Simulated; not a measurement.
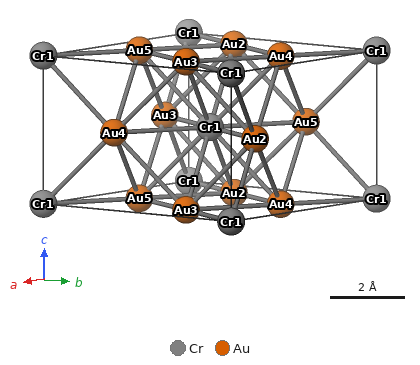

The input geometry (ball-and-stick view of the cell 2 times as large as that of the calculation, set on its symmetry axes, seen at an oblique angle; atoms are numbered from 1 in the order of the input). An atom can appear more than once, as a periodic image. Near neighbours in the periodic cell (some may lie outside the picture): Cr has 12 Au at 2.88 to 2.90 Å; Au has 9 Au at 2.86 to 2.95 Å and 3 Cr at 2.88 to 2.90 Å.

## Single-point calculation, with input and output: CrAu4

System: CrAu4 (I4/m, 5 atoms in the cell).
Method: DFT r2SCAN, scalar-relativistic, plane waves, PAW, spin-polarised.

The structure derives from a Materials Project entry. Figures and captions count atoms from 1; the log counts them from 0 in places.

Input file
```yaml
crystal:
  lattice:
    - [-3.2432046951, 3.2432046951, 2.03815844]
    - [3.2432046951, -3.2432046951, 2.03815844]
    - [3.2432046951, 3.2432046951, -2.03815844]
  atoms:
    - { symbol: Cr, position: [0.0, 0.0, 0.0], spin: 3.0 }
    - { symbol: Au, position: [0.60242946, 0.2031955, 0.80562496] }
    - { symbol: Au, position: [0.39757054, 0.7968045, 0.19437504] }
    - { symbol: Au, position: [0.2031955, 0.39757054, 0.60076604] }
    - { symbol: Au, position: [0.7968045, 0.60242946, 0.39923396] }
basis:
  ecutwfc: 500
kpoints:
  mp_grid: { grid: [6, 6, 6] }
hamiltonian:
  xc: r2scan
scf:
  occupations: { method: gaussian, width: 0.1 }
  lower_state_search: "off"
output:
  forces: true
  stress: true
  eigenvalues: true
  populations: true
magnetization:
  spin_polarized: true
```

Machine: 2 threads of Oxide Virtual Turin-like (Zen 5), 32 GiB of memory available, shared host.

Launch command:
```bash
dft run input.yaml --threads 2 --pin off --max-ram 5120MiB --backend cpu --events-out ev --progress --plain --runs-dir out
```

Log
```
Engine: dft, x86_64-unknown-linux-gnu
Pseudopotentials: kind: paw
Pseudopotential: Cr, paw, valence charge 14, recommended cutoff 500 eV (meta_gga), Cr.paw
Pseudopotential: Au, paw, valence charge 19, recommended cutoff 500 eV (meta_gga), Au.paw
Functional definition: r2SCAN
  parameter k0 = 0.174
  parameter k1 = 0.065
  parameter a1 = 4.9479
  exchange = r2scan_x(k0 = k0, k1 = k1, a1 = a1)
  correlation = r2scan_c
Crystal: 5 atoms, lattice volume = 85.752 Å³
Basis set: ecut = 500 eV, 2147 PW (Γ), exchange–correlation on 160×160×160 points (64 copies of the dense FFT grid, shifted against one another)
Bands: 56, of which v1, the nominal top of the filled ones, is band 45 counted from 1 (44 counted from 0)
Symmetry: 8 space group operations
Space group: I4/m (ITA 87), of the structure as read, at distance tolerance 4.4e-5 Å
Magnetic group: BNS 87.75 (UNI 735), of the structure as read, at distance tolerance 4.4e-5 Å
k-points: 36 of 216
Non-local potential: Cr, projectors of the file, l = 0: 3, l = 1: 2, l = 2: 3, l = 3: 1
Non-local potential: Au, projectors of the file, l = 0: 3, l = 1: 2, l = 2: 2, l = 3: 1
PAW form: soft (Blöchl's): semilocal exchange-correlation on the pseudo side does not see the compensation charge
PAW frozen core: Cr, regenerated for the run's functional (the file was generated under x = pbe(κ = 0.804, μ = 0.2195149727645171), c = pbe(β = 0.06672455060314922))
PAW frozen core: Au, regenerated for the run's functional (the file was generated under x = pbe(κ = 0.804, μ = 0.2195149727645171), c = pbe(β = 0.06672455060314922))
PAW one-centre angular grid: Cr, 590 points (default); XC on 160 Gauss nodes
PAW one-centre angular grid: Au, 590 points (default); XC on 160 Gauss nodes
Initial density: superposition of atomic densities (chi_scale 0.1, normalization cell, long waves kept (reshape's long-wave potential 0.00 eV rms))
Starting moments: Σ|m| = 3 μB on 1 of 5 sites
Initial wavefunctions: pseudopotential atomic-orbital guess
Functional: x = r2scan, c = r2scan; τ floored in thin density (d = 2e-4 eV/Å³)
SCF iter   1: F=-56004.027532 eV  HF=-56041.373317 eV  |F-HF|=3.73e1  |Δ(HF+E_count)|=         —  Δρ=1.07e-1 (↑1.07e-1 ↓6.78e-2)  dr2=4.09e1  dr2_τ=2.75e-1  dr2_m=9.16e-1  M=3.616 μB ∫|m|=3.799 μB  β_m=0.30  ethr=3.10e-3  ⟨swp⟩=5.5  Hψ=12841  notcnv=0  defer=63
preconditioner: auto → Kerker (q_TF=auto, 2.750 Å⁻¹)  [metal: Δε(μ)=0.006 eV  Ē_g=8.639 eV  σ=0.100 eV  W_gap=0.04  n_scr=36 (ndim 8)  ℏωp=28.4 eV  f_vac=0.000  D(μ)=2.89/eV (n_scr^D=16)]
spin=Collinear: Kerker preconditioning applied to the charge; magnetization (m = ρ↑ − ρ↓) channel mixes plain (no charge-response kernel on spin).
SCF iter   2: F=-56035.259758 eV  HF=-56037.141347 eV  |F-HF|=1.88e0  |Δ(HF+E_count)|=    4.23e0  Δρ=4.32e-2 (↑2.87e-2 ↓4.32e-2)  dr2=3.37e0  dr2_τ=1.01e-1  dr2_m=4.59e-1  M=3.775 μB ∫|m|=3.918 μB  β_m=0.30  ethr=3.10e-3  ⟨swp⟩=3.0  Hψ=7863  notcnv=0  defer=292  κ⁻¹=1.0e0(r=1)
SCF iter   3: F=-56036.070070 eV  HF=-56036.918003 eV  |F-HF|=8.48e-1  |Δ(HF+E_count)|=   2.23e-1  Δρ=3.11e-2 (↑2.89e-2 ↓3.11e-2)  dr2=1.71e0  dr2_τ=1.84e-2  dr2_m=5.01e-1  M=3.950 μB ∫|m|=4.117 μB  β_m=0.30  ethr=3.10e-3  ⟨swp⟩=2.0  Hψ=5409  notcnv=0  defer=288  κ⁻¹=1.7e-2(r=2)
SCF iter   4: F=-56036.985541 eV  HF=-56036.839522 eV  |F-HF|=1.46e-1  |Δ(HF+E_count)|=   7.85e-2  Δρ=2.18e-2 (↑1.88e-2 ↓2.18e-2)  dr2=1.57e-1  dr2_τ=1.57e-2  dr2_m=2.93e-1  M=3.984 μB ∫|m|=4.139 μB  β_m=0.30  ethr=1.90e-3  ⟨swp⟩=2.2  Hψ=6336  notcnv=0  defer=291  κ⁻¹=1.8e-4(r=3)
SCF iter   5: F=-56036.999729 eV  HF=-56036.989108 eV  |F-HF|=1.06e-2  |Δ(HF+E_count)|=   1.50e-1  Δρ=1.55e-2 (↑1.31e-2 ↓1.55e-2)  dr2=7.49e-2  dr2_τ=3.42e-3  dr2_m=1.49e-1  M=3.973 μB ∫|m|=4.136 μB  β_m=0.30  ethr=1.74e-4  ⟨swp⟩=2.1  Hψ=8627  notcnv=0  defer=285  κ⁻¹=1.2e-5(r=4)
SCF iter   6: F=-56037.055774 eV  HF=-56037.011239 eV  |F-HF|=4.45e-2  |Δ(HF+E_count)|=   2.21e-2  Δρ=1.36e-2 (↑1.36e-2 ↓1.11e-2)  dr2=9.70e-3  dr2_τ=2.75e-3  dr2_m=1.18e-1  M=4.039 μB ∫|m|=4.218 μB  β_m=1.20  ethr=8.33e-5  ⟨swp⟩=2.0  Hψ=6249  notcnv=0  defer=285
Mixer restart at iter 6: flushing history
spin-set hold released at iteration 6 (the charge has settled, or the pull on large starting moments outlasts its swing): the magnetisation degrees of freedom join the quasi-Newton model from the next iteration; the mixer history was flushed
SCF iter   7: F=-56037.057901 eV  HF=-56037.025118 eV  |F-HF|=3.28e-2  |Δ(HF+E_count)|=   1.39e-2  Δρ=2.68e-3 (↑1.87e-3 ↓2.68e-3)  dr2=1.76e-2  dr2_τ=1.73e-4  dr2_m=3.69e-4  M=4.097 μB ∫|m|=4.312 μB  β_m=1.20  ethr=1.08e-5  ⟨swp⟩=2.0  Hψ=7715  notcnv=0  defer=285  κ⁻¹=1.0e0(r=1)
SCF iter   8: F=-56037.066469 eV  HF=-56037.047319 eV  |F-HF|=1.91e-2  |Δ(HF+E_count)|=   2.22e-2  Δρ=1.44e-3 (↑1.06e-3 ↓1.44e-3)  dr2=5.62e-3  dr2_τ=5.21e-5  dr2_m=6.50e-5  M=4.093 μB ∫|m|=4.312 μB  β_m=1.20  ethr=1.08e-5  ⟨swp⟩=2.0  Hψ=7260  notcnv=0  defer=285  κ⁻¹=3.1e-2(r=2)
SCF iter   9: F=-56037.068773 eV  HF=-56037.065571 eV  |F-HF|=3.20e-3  |Δ(HF+E_count)|=   1.83e-2  Δρ=9.66e-4 (↑9.66e-4 ↓5.79e-4)  dr2=2.14e-3  dr2_τ=1.77e-5  dr2_m=1.49e-4  M=4.097 μB ∫|m|=4.318 μB  β_m=1.20  ethr=6.25e-6  ⟨swp⟩=2.0  Hψ=7243  notcnv=0  defer=285  κ⁻¹=1.5e-3(r=3)
SCF iter  10: F=-56037.069524 eV  HF=-56037.068983 eV  |F-HF|=5.41e-4  |Δ(HF+E_count)|=   3.41e-3  Δρ=3.10e-4 (↑3.10e-4 ↓3.08e-4)  dr2=3.52e-4  dr2_τ=5.83e-6  dr2_m=4.70e-6  M=4.103 μB ∫|m|=4.326 μB  β_m=1.20  ethr=2.37e-6  ⟨swp⟩=2.0  Hψ=7543  notcnv=0  defer=285  κ⁻¹=3.3e-4(r=4)
SCF iter  11: F=-56037.069685 eV  HF=-56037.068754 eV  |F-HF|=9.31e-4  |Δ(HF+E_count)|=   2.29e-4  Δρ=3.46e-4 (↑3.46e-4 ↓2.26e-4)  dr2=1.63e-4  dr2_τ=3.78e-6  dr2_m=6.49e-6  M=4.100 μB ∫|m|=4.322 μB  β_m=1.20  ethr=3.91e-7  ⟨swp⟩=2.1  Hψ=6392  notcnv=0  defer=285  κ⁻¹=2.0e-4(r=5)
SCF iter  12: F=-56037.069792 eV  HF=-56037.069804 eV  |F-HF|=1.27e-5  |Δ(HF+E_count)|=   1.05e-3  Δρ=1.50e-4 (↑1.50e-4 ↓9.74e-5)  dr2=5.99e-5  dr2_τ=5.18e-7  dr2_m=8.69e-7  M=4.097 μB ∫|m|=4.318 μB  β_m=1.20  ethr=1.81e-7  ⟨swp⟩=2.0  Hψ=7284  notcnv=0  defer=285  κ⁻¹=5.3e-5(r=6)
SCF iter  13: F=-56037.069806 eV  HF=-56037.069823 eV  |F-HF|=1.63e-5  |Δ(HF+E_count)|=   1.82e-5  Δρ=1.00e-4 (↑1.00e-4 ↓5.72e-5)  dr2=2.08e-5  dr2_τ=3.20e-7  dr2_m=1.46e-6  M=4.097 μB ∫|m|=4.318 μB  β_m=1.20  ethr=6.66e-8  ⟨swp⟩=1.8  Hψ=5748  notcnv=0  defer=285  κ⁻¹=1.2e-5(r=7)
SCF iter  14: F=-56037.069815 eV  HF=-56037.069813 eV  |F-HF|=2.37e-6  |Δ(HF+E_count)|=   1.02e-5  Δρ=2.97e-5 (↑2.91e-5 ↓2.97e-5)  dr2=1.82e-6  dr2_τ=5.69e-8  dr2_m=1.19e-8  M=4.098 μB ∫|m|=4.319 μB  β_m=1.20  ethr=2.32e-8  ⟨swp⟩=2.0  Hψ=6218  notcnv=0  defer=285  κ⁻¹=5.0e-6(r=8)
SCF iter  15: F=-56037.069815 eV  HF=-56037.069815 eV  |F-HF|=3.29e-7  |Δ(HF+E_count)|=   2.49e-6  Δρ=3.13e-5 (↑3.13e-5 ↓1.74e-5)  dr2=1.55e-6  dr2_τ=2.18e-8  dr2_m=5.90e-8  M=4.098 μB ∫|m|=4.319 μB  β_m=1.20  ethr=2.02e-9  ⟨swp⟩=2.0  Hψ=6702  notcnv=0  defer=285  κ⁻¹=2.0e-5(r=8)
SCF iter  16: F=-56037.069816 eV  HF=-56037.069816 eV  |F-HF|=2.47e-7  |Δ(HF+E_count)|=   9.44e-7  Δρ=1.87e-5 (↑1.87e-5 ↓5.20e-6)  dr2=4.43e-7  dr2_τ=5.41e-9  dr2_m=5.10e-8  M=4.098 μB ∫|m|=4.319 μB  β_m=1.20  ethr=1.72e-9  ⟨swp⟩=2.0  Hψ=6223  notcnv=0  defer=285  κ⁻¹=1.2e-5(r=8)
SCF iter  17: F=-56037.069816 eV  HF=-56037.069816 eV  |F-HF|=8.70e-8  |Δ(HF+E_count)|=   1.69e-7  Δρ=2.67e-6 (↑2.63e-6 ↓2.67e-6)  dr2=1.40e-8  dr2_τ=2.70e-10  dr2_m=2.47e-10  M=4.098 μB ∫|m|=4.319 μB  β_m=1.20  ethr=1.11e-10  ⟨swp⟩=9.2  Hψ=17763  notcnv=0  κ⁻¹=3.1e-6(r=8)
SCF iter  18: F=-56037.069816 eV  HF=-56037.069816 eV  |F-HF|=3.04e-8  |Δ(HF+E_count)|=   6.91e-8  Δρ=2.63e-6 (↑2.63e-6 ↓1.71e-6)  dr2=1.43e-8  dr2_τ=1.84e-10  dr2_m=4.39e-10  M=4.098 μB ∫|m|=4.319 μB  ethr=1.56e-11  ⟨swp⟩=3.4  Hψ=11562  notcnv=0
SCF 1 converged in 18 iterations: F = -56037.069816 eV  dr2 = 1.43e-8
  greatest PAW one-centre occupation: 1.003 electrons in one spin orbital (limit 2), on the Au atom at site 4 (counted from 0), in its partial waves of l = 0
```

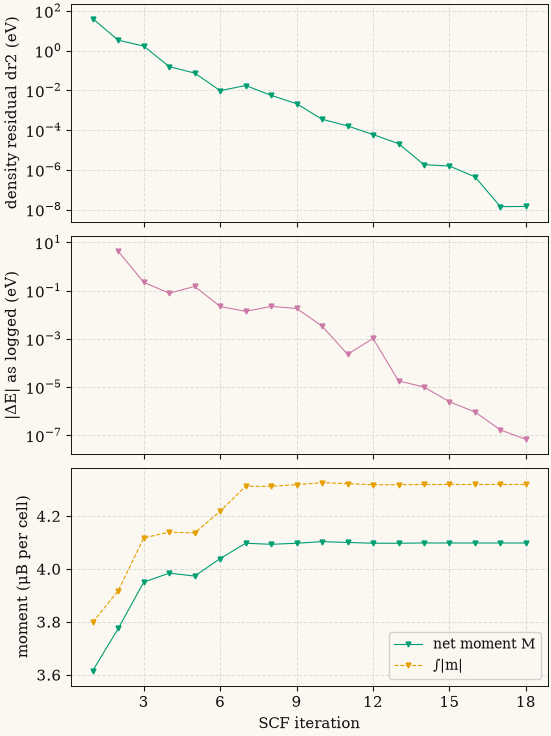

Convergence of the self-consistent field: density residual dr2, size of the energy change and magnetic moment against the SCF iteration. The residual falls almost steadily, with no more than small rises. The net moment goes from 3.6 to 4.1 μB per cell.

```
this state was not tested for a lower state beside it, because the mixer in use, unlike msr1, does not test its closes by its own steps (another_mixer; see scf.mixing.algorithm and scf.lower_state_search)
SCF converged after 18 iterations
Magnetization: 4.0978 μB (47.0489 up, 42.9511 down)
Absolute magnetization: 4.3337 μB (∫|ρ↑−ρ↓|, with the PAW one-centre terms)
Spin contamination: 0.2582 ħ² per cell (⟨S²⟩ above its minimum at these occupations)
Per-site moments (μB) at R_I (Å): [(3.808707290437129, 1.1885365657759008), (0.015812412000146776, 1.1803350619664825), (0.015812412000146523, 1.1803350619664825), (0.015812412000147144, 1.1803350619664825), (0.015812412000146846, 1.1803350619664825)]
Free energy (F): -56037.069816 eV
Harris-Foulkes:  -56037.069816 eV  (|F-HF|=3.04e-8)
Internal energy: -56037.063143 eV  (E = F + TS)
E sigma→0 (E₀):  -56037.066480 eV
Entropy (-TS):   -0.006673 eV (-1.335 meV/atom)
Fermi energy:    18.751362 eV
--- Per-component energies (eV) ---
  E_band       = -1195.537391
  E_kinetic    = 2763.804342
  E_local      = -8542.906343  (includes V_loc(G=0)·N_el)
  E_nonlocal   = 387.237497
  E_hartree    = 3640.972261
  E_xc         = -1008.862378
  E_vxc        = -1426.546087  (∫ρ·V_xc dr)
  E_paw        = -40132.561843  (= ΣΔE_a)
  E_vpaw       = -1756.241872  (= ΣTr[D̂ρ^β])
  E_aug_tail   = 0.003090  (compensation charges beyond the density's cutoff)
  E_vtau       = 97.164551  (kinetic-family band-sum trace: ∫τ·v_τ [+ j·A + Jᵃ·Aᵃ] dr)
  E_ewald      = -13143.772147
  E_core_change = -0.977622  (= ΣΔE_core)
  E_smearing   = -0.006673  (= −TS)
  E_closure    = 0.000000  (closes the sum)
  Σ components = -56037.069816   (vs F -56037.069816, Δ=0.00e0)
--- Forces (eV/Å), atoms counted from 1 ---
  atom   1  Cr     0.00000000     0.00000000    -0.00000000
  atom   2  Au    -0.03973521    -0.00627644    -0.00000000
  atom   3  Au     0.03973521     0.00627644     0.00000000
  atom   4  Au     0.00627644    -0.03973521    -0.00000000
  atom   5  Au    -0.00627644     0.03973521     0.00000000
  max |Σ_I F_I| component: 2.08e-17 eV/Å
--- Stress (GPa, compression-positive) ---
        0.202712      -0.000003      -0.000000
        0.000003       0.202712      -0.000000
       -0.000000       0.000000      -0.843124
  P = ⅓ Tr σ = -0.1459 GPa (-1.459 kbar)
--- Band table (eV; the first three rows and the last of 72) ---
  k-point 0 ↑: bands = ["-88.9885", "-88.9766", "-88.9760", "-88.9760", "-56.7010", "-39.9170", "-39.9060", "-39.8756", "-39.8756", "-39.8732", "-39.8732", "-39.8565", "-39.8225", "-39.8117", "-39.7712", "-39.7606", "-39.7606", "-26.9098", "-26.8991", "-26.8991", "9.0971", "12.6477", "12.6477", "12.8334", "12.9343", "13.1900", "13.2361", "13.2361", "13.2522", "13.5133", "13.5133", "13.7864", "13.9088", "14.5747", "14.5747", "15.2896", "15.3858", "15.4059", "15.4059", "16.1959", "16.3797", "16.4757", "17.4538", "17.7586", "18.1867", "18.1867", "20.7285", "20.7285", "20.9196", "21.8060", "26.0961", "26.2459", "26.2459", "26.9480", "26.9480", "27.3745"]
  k-point 1 ↑: bands = ["-88.9879", "-88.9779", "-88.9759", "-88.9754", "-56.7010", "-39.9184", "-39.9033", "-39.8859", "-39.8801", "-39.8733", "-39.8666", "-39.8410", "-39.8177", "-39.8121", "-39.7738", "-39.7703", "-39.7611", "-26.9098", "-26.8993", "-26.8990", "9.3522", "12.3251", "12.5261", "12.6355", "12.8942", "12.8944", "13.0984", "13.3300", "13.4373", "13.5847", "13.6592", "13.8128", "14.4844", "14.5379", "14.6738", "15.1472", "15.2371", "15.4234", "15.5990", "16.2097", "16.2895", "16.4399", "17.4239", "17.7489", "18.1613", "18.2663", "19.0928", "20.6763", "21.2775", "23.5579", "25.1978", "25.7454", "25.9727", "26.1653", "26.7148", "28.0793"]
  k-point 2 ↑: bands = ["-88.9861", "-88.9801", "-88.9757", "-88.9751", "-56.7010", "-39.9266", "-39.8985", "-39.8949", "-39.8736", "-39.8736", "-39.8536", "-39.8208", "-39.8133", "-39.8097", "-39.7958", "-39.7811", "-39.7623", "-26.9097", "-26.8996", "-26.8989", "10.0702", "11.9510", "12.1978", "12.2773", "12.5225", "12.8952", "12.9583", "13.4201", "13.4272", "13.5391", "13.9649", "14.0214", "14.3888", "14.8383", "14.9908", "15.0702", "15.2070", "15.3926", "15.7254", "15.8950", "16.4060", "16.5076", "17.5083", "17.7640", "18.0761", "18.2476", "18.3641", "20.3317", "21.5718", "23.6805", "24.9170", "25.2428", "25.3260", "25.9111", "26.7326", "28.5721"]
  k-point 35 ↓: bands = ["-88.9552", "-88.9552", "-88.9531", "-88.9503", "-51.7747", "-39.9005", "-39.8680", "-39.8494", "-39.8375", "-39.8375", "-39.7925", "-39.7845", "-39.7845", "-39.7786", "-39.7786", "-39.7655", "-39.7485", "-21.9779", "-21.9566", "-21.9566", "11.8771", "11.9602", "11.9602", "12.1049", "12.5021", "12.6503", "12.8434", "13.1183", "13.4511", "13.4511", "14.0529", "14.0529", "14.7273", "15.3388", "15.4044", "15.5210", "15.6091", "15.6091", "16.2229", "16.4089", "16.4089", "16.9317", "16.9537", "16.9537", "20.2654", "22.3311", "22.3311", "22.3820", "22.3950", "22.7179", "25.9889", "29.4549", "29.4549", "30.0963", "30.6661", "30.6661"]
--- Löwdin populations: 5 sites ---
  site symbol       q [e]    m [muB]
     0     Cr     13.8041     4.2267
     1     Au     18.8642    -0.0252
     2     Au     18.8642    -0.0252
     3     Au     18.8642    -0.0252
     4     Au     18.8642    -0.0252
  spilling = 0.008211 (of n_electrons = 90.000000)
```

File populations.tsv
```
# site	symbol	l	j	q_up	q_dn
# orbitals = lowdin
# n_electrons = 90.000000
# spilling = 0.008211
0	Cr	0_3S	-	0.998377	0.998558
0	Cr	0_4S	-	0.445945	0.350294
0	Cr	1_3P	-	2.999208	2.999471
0	Cr	2_3D	-	4.571866	0.440378
1	Au	0_5S	-	0.996385	0.995948
1	Au	0_6S	-	0.535664	0.590396
1	Au	1_5P	-	2.999196	2.998004
1	Au	2_5D	-	4.888265	4.860365
2	Au	0_5S	-	0.996385	0.995948
2	Au	0_6S	-	0.535664	0.590396
2	Au	1_5P	-	2.999196	2.998004
2	Au	2_5D	-	4.888265	4.860365
3	Au	0_5S	-	0.996385	0.995948
3	Au	0_6S	-	0.535664	0.590396
3	Au	1_5P	-	2.999196	2.998004
3	Au	2_5D	-	4.888265	4.860365
4	Au	0_5S	-	0.996385	0.995948
4	Au	0_6S	-	0.535664	0.590396
4	Au	1_5P	-	2.999196	2.998004
4	Au	2_5D	-	4.888265	4.860365
```

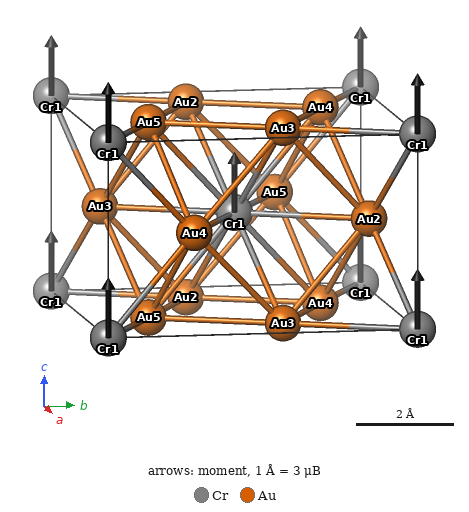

Magnetic moments of the sites as black arrows (ball-and-stick view of the cell 2 times as large as that of the calculation, set on its symmetry axes, seen slightly off an axis; atoms are numbered from 1 in the order of the input); small moments hardly show. The run is collinear, so the axis drawn is arbitrary. Site moments: Cr1 (3.81 μB). They are counted near the atoms and needn't add up to the moment of the cell.

Summary

```tsv
quantity	value
outcome	converged
space group (tolerance 0.01 Å)	I4/m (87)
electrons treated	90
free energy	−56037.0698 eV
Fermi energy	18.751 eV
gap on the k-point mesh	none (metallic)
net moment of the cell	4.10 μB
integrated absolute moment	4.33 μB
pressure	−0.15 GPa
largest force (length of the vector)	0.040 eV/Å
wall time	34 s (CPU time 57 s)
peak memory	0.89 GiB
```

The electronic state found may not be the lowest one. The program warns: the state was not tested for a lower one. Spin–orbit coupling is left out, which matters for Au.
